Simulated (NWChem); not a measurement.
# BrF (bromine fluoride) at PBE0/jorge-DZP

What is the vertical ionisation energy of BrF (bromine fluoride) at PBE0/jorge-DZP? 

Program for the calculation: NWChem 7.3.0.

**Measured values to compare with.**

From NIST CCCBDB, for the gas: dipole moment 1.42 D.

How close the calculation comes is told below.

## Step 1: Starting point

The species is BrF (2 atoms), meant as a singlet with charge 0. As SMILES, `FBr`. The shape is that of a PBE0-D4/def2-TZVP optimisation.

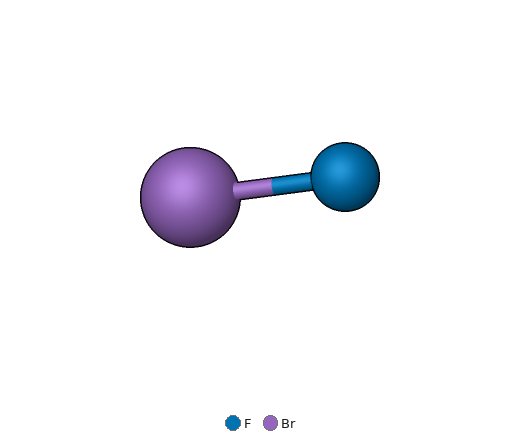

The structure, seen from a chosen angle (fluorine blue, bromine purple).

## Step 2: A single-point energy at PBE0/jorge-DZP

The input, struct.nw:

```
echo
start struct
title "BrF PBE0"
memory stack 880 mb heap 220 mb global 1100 mb

geometry units angstrom noautosym nocenter noautoz
   F     0.000000    0.000000    0.023210
   Br    0.000000    0.000000    1.776730
end

basis "ao basis" spherical bse
   * library jorge-DZP
end

dft
   xc pbe0
   grid fine
   convergence energy 1e-08
   iterations 100
   mulliken
   noprint "final vectors analysis"
end

task dft energy
```

Command:

```
$ nwchem struct.nw > struct.out
```

The program printed:

```text
[...]
          Wavefunction type:  closed shell.
          No. of atoms     :     2
          No. of electrons :    44
[...]
          Charge           :     0
          Spin multiplicity:     1
[...]
          AO basis - number of functions:    58
[...]
              XC Information
              --------------
                         PBE0 Method XC Functional
                     Hartree-Fock (Exact) Exchange  0.250
          PerdewBurkeErnzerhof Exchange Functional  0.750
            Perdew 1991 LDA Correlation Functional  1.000 local
           PerdewBurkeErnz. Correlation Functional  1.000 non-local
[...]
 d= 0,ls=0.0,diis     1  -2673.4291407115 -2.77D+03  1.33D-02  7.62D+00     0.7
[...]
 d= 0,ls=0.0,diis     8  -2673.4645170045  1.15D-09  2.26D-06  4.00D-08     3.5
         Total DFT energy =    -2673.464517004475
      One electron energy =    -3910.090356194084
           Coulomb energy =     1242.983689206356
    Exchange-Corr. energy =     -101.418547034692
 Nuclear repulsion energy =       95.060697017944
[...]
      Total Density - Mulliken Population Analysis
     ---------------------------------------------
    Atom       Charge   Shell Charges
 -----------   ------   -------------------------------------------------------
    1 F    9     9.42   0.96  1.02  0.89  1.13  3.93  1.49  0.00
    2 Br  35    34.58   0.38  0.73  0.85  1.06  0.95  2.01  1.03  0.95  2.87  2.45  1.13  5.55  2.09  2.53  8.15  1.86  0.00
[...]
```

Run time: 4.2 s. Hardware: 1 thread of Intel Xeon 6975P-C (Granite Rapids), shared host; peak memory 0.11 GiB.

## Step 3: The doublet cation

The input, brf.xyz:

```xyz
2

F      0.000000     0.000000     0.023210
Br     0.000000     0.000000     1.776730
```

The input, brf.nw:

```
start brf
memory total 2200 mb
charge 1

geometry noautosym nocenter noautoz
 load format xyz brf.xyz
end

basis "ao basis" spherical bse
 * library jorge-DZP
end

dft
 xc pbe0
 mult 2
 grid fine
 convergence energy 1e-08
 maxiter 100
 mulliken
 print low
end

task dft energy
```

Command:

```
$ nwchem brf.nw > brf.out
```

The program printed:

```text
[...]
 d= 0,ls=0.0,diis     1  -2672.7107826982 -2.77D+03  1.33D-02  7.07D+00     0.7
[...]
 d= 0,ls=0.0,diis    11  -2673.0212855518 -8.89D-09  3.17D-07  2.49D-10     5.3
[...]
         Total DFT energy =    -2673.021285551850
      One electron energy =    -3893.528763502372
           Coulomb energy =     1226.468499089045
    Exchange-Corr. energy =     -101.021718156467
 Nuclear repulsion energy =       95.060697017944
[...]
      Total Density - Mulliken Population Analysis
     ---------------------------------------------
    Atom       Charge   Shell Charges
 -----------   ------   -------------------------------------------------------
    1 F    9     9.19   0.96  1.02  0.92  1.12  3.86  1.32  0.00
    2 Br  35    33.81   0.38  0.73  0.85  1.06  0.95  2.02  1.15  0.83  2.87  2.45  1.12  5.55  2.02  1.83  8.15  1.85  0.00
[...]
      <S2> =      0.7513 (Exact =     0.7500)
[...]
```

It took 6 s on 1 thread of Intel Xeon 6975P-C (Granite Rapids), shared host; peak memory 0.11 GiB.

## Step 4: Results

At PBE0/jorge-DZP:

| quantity | value |
| --- | --- |
| singlet BrF: total energy | -2673.46452 Eh |
| singlet BrF: dipole moment | 1.87 D |
| doublet cation: total energy | -2673.02129 Eh |
| doublet cation: ⟨S²⟩ | 0.751 |
| vertical ionisation energy (to the doublet cation) | 12.061 eV |

In words: The vertical ionisation energy comes to 12.06 eV (1164 kJ/mol). At PBE0/jorge-DZP: The measured dipole moment is 1.42 D (NIST CCCBDB); the computed value is 0.45 D (32 %) too high.
